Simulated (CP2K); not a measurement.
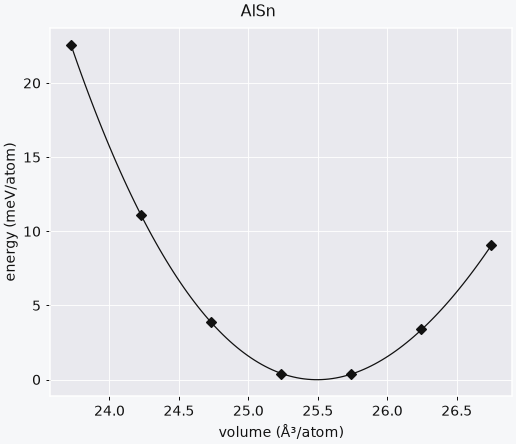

The figure shows the energy against volume for AlSn, space group P-6m2 (No. 187).

Structure:
```
CELL_PARAMETERS angstrom
4.19811 0.00000 0.00000
-2.09905 3.63567 0.00000
0.00000 0.00000 3.30685
ATOMIC_POSITIONS crystal
Sn 0.33333 0.66667 0.50000
Al 0.00000 0.00000 0.00000
```

Computed with CP2K 2026.2: DFT in Gaussian orbitals with a plane-wave density, no spin polarisation; energies at scaled volumes of the given cell, shape and fractions fixed, counted from the fit's minimum, third-order Birch-Murnaghan fit. Level: PBEsol.

k mesh 7×7×8; occupations Fermi–Dirac; smearing width 0.05 eV; potentials GTH PBE with UZH TZVP basis; density cutoff 6123 eV; program settings ngrids 4, basis sets Sn TZVP-MOLOPT-PBE-GTH-q4, basis sets Al TZVP-MOLOPT-PBE-GTH-q3, cutoff ry 450 Ry, rel cutoff ry 60 Ry.

From this curve and the settings, what does the calculation give for the pressure at the same points?

The pressure falls from 4.35 GPa at volume 23.72 Å³/atom to −2.20 GPa at 26.75 Å³/atom, and changes sign near 25.50 Å³/atom.

```json
{"volume (Å³/atom)": "23.72", "pressure (GPa)": "4.35"}
{"volume (Å³/atom)": "24.23", "pressure (GPa)": "2.95"}
{"volume (Å³/atom)": "24.73", "pressure (GPa)": "1.68"}
{"volume (Å³/atom)": "25.24", "pressure (GPa)": "0.53"}
{"volume (Å³/atom)": "25.74", "pressure (GPa)": "-0.49"}
{"volume (Å³/atom)": "26.25", "pressure (GPa)": "-1.40"}
{"volume (Å³/atom)": "26.75", "pressure (GPa)": "-2.20"}
```

Keep in mind: shape and atomic fractions are frozen while scaling, which makes layered, chain and framework solids too stiff.

Cost: the PBEsol equation of state behind this (2 atoms in its input) needed 2.7 min (wall time) on one thread of Arm Neoverse V1. The host was shared, so the time is rough.
